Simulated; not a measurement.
# Cd (R-3m): supercell folding check

The task is a supercell folding check, for Cd (R-3m).

Program: the Python package of the program. Level of theory: DFT r2SCAN, plane waves, PAW. These are calculated values, not measurements.

## 1. Starting point

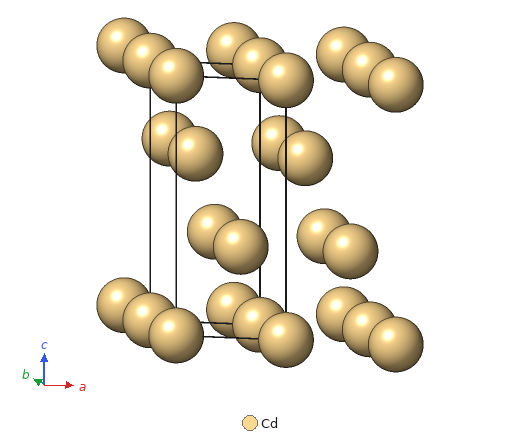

The structure that the script starts from, seen slightly off an axis (cadmium orange). 2×2×1 cells are drawn. The cell is the conventional one. Atoms on cell faces are repeated.

The script holds or builds the structure itself.

## 2. The code

Contents of fold_cd.py:

```python
"""Band folding check for Cd."""

from dataclasses import dataclass
import warnings

import dft as az
from tabulate import tabulate


@dataclass(frozen=True)
class RunConfig:
    functional: str = "r2scan"


cfg = RunConfig()


def main() -> None:
    warnings.simplefilter("ignore", az.DeckWarning)

    cd = (
        az.Lattice.of((1.608029, 0.928396, 2.449287), (-1.608029, 0.928396, 2.449287), (0.0, -1.856792, 2.449287))
        .atom("Cd", (0.0, 0.0, 0.0))
    )

    # the mesh shrinks as the cell grows, so that all cells sample the same points
    mesh = (8, 8, 8)
    rows = []
    for repeats in [(1, 1, 1), (2, 1, 1)]:
        setup = (
            cd.supercell(*repeats).calculation()
            .functional(cfg.functional)
            .occupations(az.OccupationsMethod.FERMI_DIRAC, width=150 * az.meV)
            .kpoints(*(k // n for k, n in zip(mesh, repeats)))
        )
        rep = setup.run(threads=1).report
        n = len(rep["lattice"]["sites"])
        rows.append((repeats, n, rep["free_energy_ev"] / n, rep["fermi_energy_ev"], rep["n_kpoints"], rep["n_symmetry_ops"]))
    print(tabulate(rows, headers=["repeats", "atoms", "F/atom eV", "Fermi level eV", "k-points", "symmetry operations"], floatfmt=".4f", tablefmt="github"))


if __name__ == "__main__":
    main()
```

## 3. The input behind the calls

The package turns the script's settings into the engine's input (first run):

```yaml
crystal:
  lattice:
    - [1.608029, 0.928396, 2.449287]
    - [-1.608029, 0.928396, 2.449287]
    - [0.0, -1.856792, 2.449287]
  atoms:
    - { symbol: Cd, position: [0.0, 0.0, 0.0] }
kpoints:
  mp_grid:
    grid: [8, 8, 8]
hamiltonian:
  xc: r2scan
scf:
  occupations:
    method: fermi_dirac
    width: 0.15
```

## 4. Running it

Run with:

```console
$ python fold_cd.py
```

Standard output:

```text
| repeats   |   atoms |   F/atom eV |   Fermi level eV |   k-points |   symmetry operations |
|-----------|---------|-------------|------------------|------------|-----------------------|
| (1, 1, 1) |       1 |  -8268.1756 |          14.1853 |         65 |                    12 |
| (2, 1, 1) |       2 |  -8268.1756 |          14.1854 |         78 |                     8 |
```

Wall time 9.8 s (1 thread of Arm Neoverse V1, shared host); peak memory 0.49 GiB.

## 5. What changed from run to run

The engine's inputs for the other runs:

Run 2, against run 1:

```diff
@@ -7,0 +8 @@
+  supercell: [2, 1, 1]
@@ -10 +11 @@
-    grid: [8, 8, 8]
+    grid: [4, 8, 8]
```

## 6. What the script built

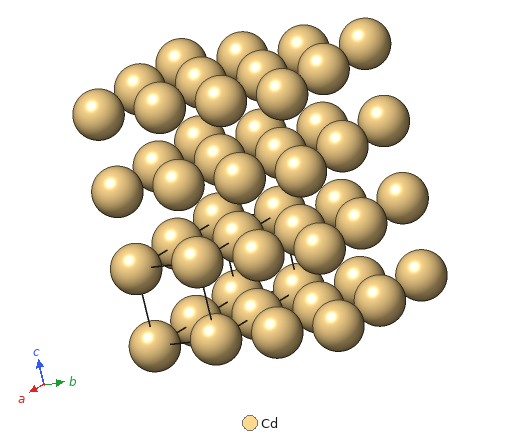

The cell of run 2 as the script built it (2 atoms; cadmium orange).

## 7. Run by run

From the records of these 2 runs:

```
run        system     k mesh  energy from run 1 (meV/atom)  SCF cycles  CPU time (s)
  1   Cd (1 atom)  [8, 8, 8]                          0.00           6             2
  2  Cd (2 atoms)  [4, 8, 8]                          0.00           7           7.2
```

Energies are free energies F = E - TS of the smeared occupations. 

## 8. Outcome

| quantity | value |
| --- | --- |
| runs compared | 2 |
| largest difference per atom | 0.000 meV |

In words: Cells and meshes that sample the same points give the same energy per atom. What to keep in mind:
- Total energies depend on the potentials; only differences at equal settings carry meaning.
- For a metal this k-point mesh is coarse: forces and stresses can move by several per cent on a finer one, and energies by some meV an atom.
- A Fermi-Dirac width this large means warm electrons, whose thermal share enters the free energy.
- This isn't the structure that Cd takes at ambient conditions.
- The count of operations in a supercell holds its pure translations too, and an uneven repeat lowers the point group. The structure needn't be the phase that is stable at ambient conditions.
